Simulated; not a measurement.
# Na6MnCl8 (Fm-3m), small polaron or free electron, part 2 of 2

Question: is an added electron in Na6MnCl8 (Fm-3m) a free carrier or a small polaron? The trial puts it on one Mn atom. The model is a cell of 60 host atoms; several levels of theory are compared, with their cost.

Plane-wave PAW DFT, PBEsol+U; relaxation of all atoms of a supercell at fixed charge in a uniform background; PAW set soft_1.

So far. Step 2 (Relaxation with the electron, PBEsol+U (7 eV)): The sizes of all changes add to about 0.2 μB, shared by more than 30 atoms in effect: the carrier has spread out.

## Step 4: States in the gap, PBEsol+U (7 eV)

Level of this step: plane-wave PAW DFT, PBEsol+U; single point of a supercell at fixed charge in a uniform background; PAW set soft_1.

A single point on the relaxed atoms asks for the levels and how far each is spread.

qm1_M19_trap.U7/input.yaml reads:

```yaml
crystal:
  lattice:
    - [11.16471688, 0.0, 0.0]
    - [0.0, 11.16471688, 0.0]
    - [0.0, 0.0, 11.16471688]
  atoms:
    - { symbol: Na, position: [0.249809, -0.000235, 0.249912] }
    - { symbol: Na, position: [0.249813, 0.499816, 0.749979] }
    - { symbol: Na, position: [0.749645, -8.4e-05, 0.749773] }
    - { symbol: Na, position: [0.749701, 0.499869, 0.249906] }
    - { symbol: Na, position: [-0.000265, 0.249764, 0.249861] }
    - { symbol: Na, position: [-0.00029, 0.749897, 0.749948] }
    - { symbol: Na, position: [0.499695, 0.24987, 0.749888] }
    - { symbol: Na, position: [0.499799, 0.749702, 0.250068] }
    - { symbol: Na, position: [-0.000337, 0.249855, 0.74982] }
    - { symbol: Na, position: [-0.000204, 0.749818, 0.24996] }
    - { symbol: Na, position: [0.499744, 0.249735, 0.249906] }
    - { symbol: Na, position: [0.499685, 0.749884, 0.749949] }
    - { symbol: Na, position: [0.24967, -0.000165, 0.749948] }
    - { symbol: Na, position: [0.24965, 0.499742, 0.249965] }
    - { symbol: Na, position: [0.749767, -0.000147, 0.249784] }
    - { symbol: Na, position: [0.74969, 0.499927, 0.749827] }
    - { symbol: Na, position: [0.249665, 0.249747, -0.000113] }
    - { symbol: Na, position: [0.249899, 0.749834, 0.499965] }
    - { symbol: Na, position: [0.749676, 0.249855, 0.499846] }
    - { symbol: Na, position: [0.749636, 0.749948, -9.5e-05] }
    - { symbol: Na, position: [0.249676, 0.249749, 0.499875] }
    - { symbol: Na, position: [0.249606, 0.749718, -2.3e-05] }
    - { symbol: Na, position: [0.749629, 0.249914, -0.00014] }
    - { symbol: Na, position: [0.749869, 0.74985, 0.499886] }
    - { symbol: Mn, position: [-0.000312, -0.000162, -5.0e-05], spin: 5.0 }
    - { symbol: Mn, position: [-0.000212, 0.499891, 0.499932], spin: 5.0 }
    - { symbol: Mn, position: [0.499738, -0.000179, 0.499931], spin: 4.0 }
    - { symbol: Mn, position: [0.499707, 0.499908, -3.5e-05], spin: 5.0 }
    - { symbol: Cl, position: [0.249736, 0.249733, 0.249884] }
    - { symbol: Cl, position: [0.2497, 0.749845, 0.749986] }
    - { symbol: Cl, position: [0.749711, 0.249933, 0.749845] }
    - { symbol: Cl, position: [0.749769, 0.749873, 0.2499] }
    - { symbol: Cl, position: [0.249667, 0.24981, 0.749876] }
    - { symbol: Cl, position: [0.24979, 0.749777, 0.249951] }
    - { symbol: Cl, position: [0.749745, 0.249832, 0.249858] }
    - { symbol: Cl, position: [0.74971, 0.749911, 0.749911] }
    - { symbol: Cl, position: [-0.000325, 0.230852, -0.000142] }
    - { symbol: Cl, position: [-0.000168, 0.7309, 0.499948] }
    - { symbol: Cl, position: [0.499668, 0.230776, 0.499906] }
    - { symbol: Cl, position: [0.499638, 0.730873, 1.3e-05] }
    - { symbol: Cl, position: [0.268745, -0.000225, 0.499924] }
    - { symbol: Cl, position: [0.268693, 0.499741, -2.1e-05] }
    - { symbol: Cl, position: [0.768681, -9.4e-05, -0.000197] }
    - { symbol: Cl, position: [0.768746, 0.49985, 0.499843] }
    - { symbol: Cl, position: [0.230673, -0.000248, -5.4e-05] }
    - { symbol: Cl, position: [0.230774, 0.499841, 0.499983] }
    - { symbol: Cl, position: [0.730695, -0.000159, 0.499841] }
    - { symbol: Cl, position: [0.730669, 0.499913, -8.6e-05] }
    - { symbol: Cl, position: [-0.000356, -0.000125, 0.768936] }
    - { symbol: Cl, position: [-0.000291, 0.499826, 0.26887] }
    - { symbol: Cl, position: [0.499773, -0.000262, 0.268985] }
    - { symbol: Cl, position: [0.499737, 0.499889, 0.768889] }
    - { symbol: Cl, position: [-0.000243, -0.000215, 0.230973] }
    - { symbol: Cl, position: [-0.000248, 0.499896, 0.73092] }
    - { symbol: Cl, position: [0.499648, -0.000125, 0.730908] }
    - { symbol: Cl, position: [0.49967, 0.499741, 0.230986] }
    - { symbol: Cl, position: [-0.000295, 0.268885, 0.499844] }
    - { symbol: Cl, position: [-0.00037, 0.768787, -5.2e-05] }
    - { symbol: Cl, position: [0.499681, 0.268846, -0.000118] }
    - { symbol: Cl, position: [0.499841, 0.768844, 0.500017] }
  host:
    repeats: [1, 1, 1]
    atoms:
      - { symbol: Na, position: [0.25, 0.0, 0.25] }
      - { symbol: Na, position: [0.25, 0.5, 0.75] }
      # ... 58 more atoms of the perfect host
total_charge: -1
basis:
  ecutwfc: 420
  xc_grid: 2
hamiltonian:
  xc: pbesol
  hubbard:
    sites: [{ species: Mn, l: d, u_eff: 7.0 }]
    projectors: ortho-atomic
  pseudopotentials: { kind: paw, paw: { folder: soft_1 }, xc_functional: pbe }
kpoints:
  mp_grid: { grid: [1, 1, 1] }
magnetization:
  spin_polarized: true
  initial_magnetization: 19
  spin_locking: { lock_magnetization: hard }
scf:
  occupations: { method: fixed }
  max_iter: 100
output:
  forces: true
  charged_corrections:
    epsilon: 2.61
    static_epsilon: 5.74
    defect_position: [0.5, 0.0, 0.5]
  eigenvalues: true
  eigenstates: { localisation: true }
  populations: true
  efg: {}
  write_density: true
  write_potential: true
  volumetric_format: npy
checkpoint:
  read: "../qm1_M19_trap.U7relax.run"
  write: "../qm1_M19_trap.U7.run"
  compress: false
  write_wavefunctions: true
  write_every: 100000
```

Command:

```sh
$ dft run input.yaml --threads 4 --pin off --max-ram 9420MiB --backend cpu --events-out ev --progress --plain --runs-dir out
```

Numbers of over 12 decimals in the logs are rounded to 6 here.

Log:

```text
[...]
Crystal: 60 atoms, lattice volume = 1391.692 Å³
Basis set: ecut = 420 eV, 27201 PW (Γ), exchange–correlation on 150×150×150 points (8 copies of the dense FFT grid, shifted against one another)
Bands: 320, of which v1, the nominal top of the filled ones, is band 251 counted from 1 (250 counted from 0)
Symmetry: 1 space group operations
[...]
k-points: 1
[...]
Starting moments: Σ|m| = 19 μB on 4 of 60 sites; this step starts from the density that it was given
[...]
SCF iter   3: F=-84930.722228 eV  HF=-84930.722229 eV  |F-HF|=1.19e-8  |Δ(HF+E_count)|=   9.05e-7  Δρ=7.92e-7 (↑6.46e-7 ↓7.92e-7)  dr2=3.37e-8  dr2_m=9.56e-10  M=19.000 μB ∫|m|=20.602 μB  ethr=2.00e-11  ⟨swp⟩=9.0  Hψ=4451  notcnv=0
SCF 1 converged in 3 iterations: F = -84930.722228 eV  dr2 = 3.37e-8
[...]
SCF converged after 3 iterations
Magnetization: 19.0000 μB (260.0000 up, 241.0000 down)
Absolute magnetization: 20.6086 μB (∫|ρ↑−ρ↓|, with the PAW one-centre terms)
[...]
Per-site moments (μB) at R_I (Å): [(-0.0062866, 1.151214), (-0.00629344, 1.151389), (-0.00629226, 1.151385), [... 57 left out ...]
Free energy (F): -84930.722228 eV
[...]
Internal energy: -84930.722228 eV  (E = F + TS)
E sigma→0 (E₀):  -84930.722228 eV
Fermi energy:    6.093971 (↑ 1.600295, ↓ 6.180047) eV
[...]
--- Forces (eV/Å), atoms counted from 1 ---
  atom   1  Na    -0.00061038    -0.00030123     0.00009795
  atom   2  Na    -0.00183419     0.00016195    -0.00050088
[...]
atom  47  Cl V_zz =    +3.053885   η = 0.0005   by run symmetry: allowed
[...]
atom  51  Cl V_zz =    +3.054911   η = 0.0014   by run symmetry: allowed
[...]
atom  55  Cl V_zz =    +3.053109   η = 0.0021   by run symmetry: allowed
[...]
atom  60  Cl V_zz =    +3.052048   η = 0.0025   by run symmetry: allowed
[...]
--- Charged-cell corrections in eV (Makov–Payne, q = -1.000 e, ε = 2.610 of the electrons, 5.740 with the ions) ---
[...]
E_corr1          = +0.701033  (monopole, q²α_M/2εL)
  F Makov-Payne    = n/a  (the rows are of the electrons' constant alone; dft place-levels tells what screens the charge)
[...]
--- Band table (eV) ---
[...]
Occupation matrices written to <dir>
--- Löwdin populations: 60 sites ---
  site symbol       q [e]    m [muB]
     0     Na      8.3446    -0.0290
     1     Na      8.3446    -0.0290
     2     Na      8.3446    -0.0290
[...]
6     Na      8.3446    -0.0290
[...]
18     Na      8.3446    -0.0290
[...]
26     Mn     13.7128     4.8509
[...]
38     Cl      7.6270     0.0096
  [... 1 atom left out ...]
    40     Cl      7.6271     0.0095
  [... 5 atoms left out ...]
    46     Cl      7.6270     0.0096
  [... 3 atoms left out ...]
    50     Cl      7.6270     0.0096
  [... 3 atoms left out ...]
    54     Cl      7.6270     0.0095
  [... 4 atoms left out ...]
    59     Cl      7.6270     0.0095
  spilling = 0.003124 (of n_electrons = 501.000000)
```

It took 23 s on 4 threads of Arm Neoverse V2, shared host; peak memory 2.4 GiB.

From eigenstates.tsv, first k-point; energies on the run's zero. The participation number counts the atoms that a state is spread over, of 60; bands count from 0.

```tsv
spin	band	energy (eV)	occupation	participation	largest share on	share
down	235	0.899	1.00	28.7	Cl30	0.06
down	236	0.899	1.00	30.2	Cl34	0.07
down	237	1.075	1.00	35.2	Cl36	0.03
down	238	1.075	1.00	35.2	Cl30	0.03
down	239	1.075	1.00	35.2	Cl34	0.03
down	240	6.180	1.00	59.5	Na2	0.02
down	241	7.700	0.00	11.7	Mn26	0.18
down	242	7.700	0.00	11.1	Mn27	0.18
down	243	7.700	0.00	11.0	Mn26	0.18
down	244	7.771	0.00	7.2	Mn25	0.19
down	245	7.771	0.00	7.2	Mn28	0.19
up	254	1.126	1.00	18.0	Cl43	0.09
up	255	1.599	1.00	15.2	Cl52	0.11
up	256	1.600	1.00	14.2	Cl37	0.14
up	257	1.600	1.00	12.5	Cl50	0.14
up	258	1.600	1.00	15.3	Cl39	0.11
up	259	1.600	1.00	12.6	Cl41	0.14
up	260	6.008	0.00	52.5	Mn25	0.04
up	261	7.541	0.00	38.8	Mn25	0.06
up	262	7.601	0.00	11.6	Mn28	0.22
up	263	7.601	0.00	11.8	Mn26	0.23
up	264	7.604	0.00	9.9	Mn27	0.28
```

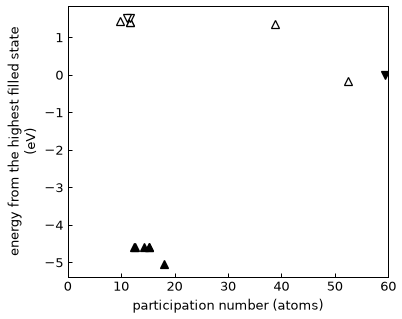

States next to the filling edge at the first k-point: energy against spread. Filled marks are occupied, open marks empty; triangles up and down are the spins.

Under PBEsol+U (7 eV) at the zone centre alone, the highest filled state is spin down, spread over 59 of 60 atoms, and the lowest empty one, 0.17 eV below it, is spin up, spread over 52 of 60 atoms.

Löwdin populations of the atoms near the centre, and their excess over far atoms of the same element, which can also hold differences between inequivalent host sites (the log counts sites from 0):

```tsv
atom	distance from the centre (Å)	electrons	excess
Mn27	0.00	13.713	0.000
Cl47	2.58	7.627	0.000
Cl39	2.58	7.627	0.000
Cl55	2.58	7.627	0.000
Cl51	2.58	7.627	0.000
Cl60	2.58	7.627	0.000
Cl41	2.58	7.627	0.000
Na3	3.94	8.345	0.000
```

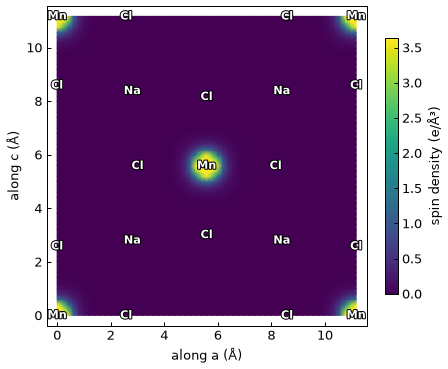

Spin density in the ac plane at fractional y = 0.000, through the centre, with atoms of Na and Mn and Cl within 0.45 Å of it.

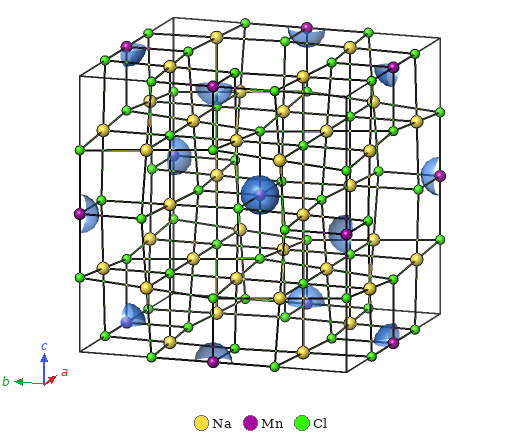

Surface of spin density = 0.57 e/Å³, which holds about 70 % of the integral of its size.

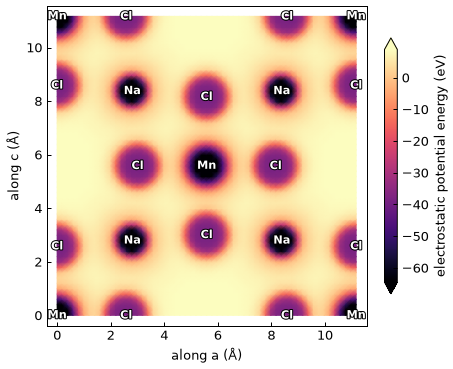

Electrostatic potential energy in the ac plane at fractional y = 0.000, through the centre, with atoms of Na and Mn and Cl within 0.45 Å of it. With pseudopotentials it is smooth inside the atoms' cores, unlike the true potential.

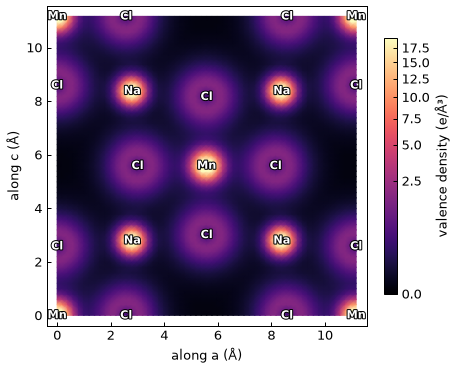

Valence density in the ac plane at fractional y = 0.000, through the centre, with atoms of Na and Mn and Cl within 0.45 Å of it. It is the smooth field of the valence electrons, not physical close to the nuclei. The colour scale is stretched toward low values.

Uncorrected and at zero smearing, the relaxed cell and the carrier in the undistorted cell agree within 0.02 eV.

No level is given here: the program refused to align this charged cell with the host.

## Step 5: Relaxing again with PBEsol+U (6 eV)

U goes from 7.0 to 6.0 eV, from the same distorted start, to see how the trapping follows it.

qm1_M19_trap.U6relax/input.yaml reads:

```yaml
crystal:
  lattice:
    - [11.16471688, 0.0, 0.0]
    - [0.0, 11.16471688, 0.0]
    - [0.0, 0.0, 11.16471688]
  atoms:
    - { symbol: Na, position: [0.25, 0.0, 0.25] }
    - { symbol: Na, position: [0.25, 0.5, 0.75] }
[... 24 atom lines left out ...]
    - { symbol: Mn, position: [0.5, 0.0, 0.5], spin: 4.0 }
[... 11 atom lines left out ...]
    - { symbol: Cl, position: [0.5, 0.239688, 0.5] }
[... 1 atom line left out ...]
    - { symbol: Cl, position: [0.260312, 0.0, 0.5] }
[... 5 atom lines left out ...]
    - { symbol: Cl, position: [0.739688, 0.0, 0.5] }
[... 3 atom lines left out ...]
    - { symbol: Cl, position: [0.5, 0.0, 0.260312] }
[... 3 atom lines left out ...]
    - { symbol: Cl, position: [0.5, 0.0, 0.739688] }
[... 4 atom lines left out ...]
    - { symbol: Cl, position: [0.5, 0.760312, 0.5] }
  host:
    repeats: [1, 1, 1]
    atoms:
      - { symbol: Na, position: [0.25, 0.0, 0.25] }
      - { symbol: Na, position: [0.25, 0.5, 0.75] }
      # ... 58 more atoms of the perfect host
total_charge: -1
basis:
  ecutwfc: 420
  xc_grid: 2
hamiltonian:
  xc: pbesol
  hubbard:
    sites: [{ species: Mn, l: d, u_eff: 6.0 }]
    projectors: ortho-atomic
  pseudopotentials: { kind: paw, paw: { folder: soft_1 }, xc_functional: pbe }
kpoints:
  mp_grid: { grid: [1, 1, 1] }
magnetization:
  spin_polarized: true
  initial_magnetization: 19
  spin_locking: { lock_magnetization: hard }
scf:
  occupations: { method: fixed }
  max_iter: 100
output:
  forces: true
  charged_corrections:
    epsilon: 2.61
    static_epsilon: 5.74
    defect_position: [0.5, 0.0, 0.5]
relax:
  f_tol: 0.025
  max_steps: 60
  random_displacement: { amplitude: 0.02, seed: 2237 }
checkpoint:
  write: "../qm1_M19_trap.U6relax.run"
  compress: false
  write_wavefunctions: true
  write_every: 100000
```

The job ended after 84 s (4 threads; peak memory 2.5 GiB).

The relaxation took 3 steps and gained 0.17 eV from the distorted start.

From the single point at the end of this step. The sizes of all changes add to about 0.2 μB, shared by more than 30 atoms in effect: the carrier has spread out.

No level is given here: the program refused to align this charged cell with the host.

## Step 6: Relaxing again with PBEsol+U (4 eV)

U goes from 6.0 to 4.0 eV, from the same distorted start, to see how the trapping follows it.

qm1_M19_trap.U4relax/input.yaml, as its differences from qm1_M19_trap.U6relax/input.yaml of step 5:

```diff
@@ -35,3 +35,3 @@
   hubbard:
-    sites: [{ species: Mn, l: d, u_eff: 6.0 }]
+    sites: [{ species: Mn, l: d, u_eff: 4.0 }]
     projectors: ortho-atomic
@@ -58,3 +58,3 @@
 checkpoint:
-  write: "../qm1_M19_trap.U6relax.run"
+  write: "../qm1_M19_trap.U4relax.run"
   compress: false
```

Elapsed: 89 s, on 4 threads; peak memory 2.5 GiB.

The relaxation took 3 steps and gained 0.20 eV from the distorted start.

From the single point at the end of this step. The sizes of all changes add to about 0.2 μB, shared by more than 30 atoms in effect: the carrier has spread out.

No level is given here: the program refused to align this charged cell with the host.

## Step 7: All levels of theory side by side

```tsv
level of theory	atoms	atoms that share the moment	localised	time for the trial state
PBEsol+U (7 eV)	relaxed	more than 30	no	1.7 min
PBEsol+U (6 eV)	relaxed	more than 30	no	1.8 min
PBEsol+U (4 eV)	relaxed	more than 30	no	1.9 min
```

## Step 8: Results

| Quantity | Value |
| --- | --- |
| carrier localised (PBEsol+U (7 eV)) | no |
| carrier localised (PBEsol+U (6 eV)) | no |
| carrier localised (PBEsol+U (4 eV)) | no |

With PBEsol+U (7 eV) the electron did not stay localised from this start: it is shared by more than 30 of the 60 atoms in effect. It spreads at every relaxed level of theory in the table. The host's magnetic order was assumed (ferromagnetic, high spin) and need not be the ground state. The total moment is locked, so a carrier of the other spin direction was not tried. The point with the carrier in the undistorted cell ran without the search for lower states. One trial site was relaxed, so another site or form can lie lower. Limits: sampling at the zone centre alone can move energies of charged and open-shell states by tenths of an eV or more in cells of this size; gap and trapping depend on the U chosen (Mn d 7.0 eV).

[Logs are printed without paths, hosts, clocks, repeated set-up lines and the standing remarks that a program may print on its own settings, such as how far it seeks lower states.]

[Hosts, paths, dates, database ids (printed as entryN), source tags and the programs' standing remarks are cut or masked in the printed files.]

[For some hosts the program warned that the k-mesh of the response run may be too coarse for force constants and the static dielectric constant; such warnings are not shown here.]
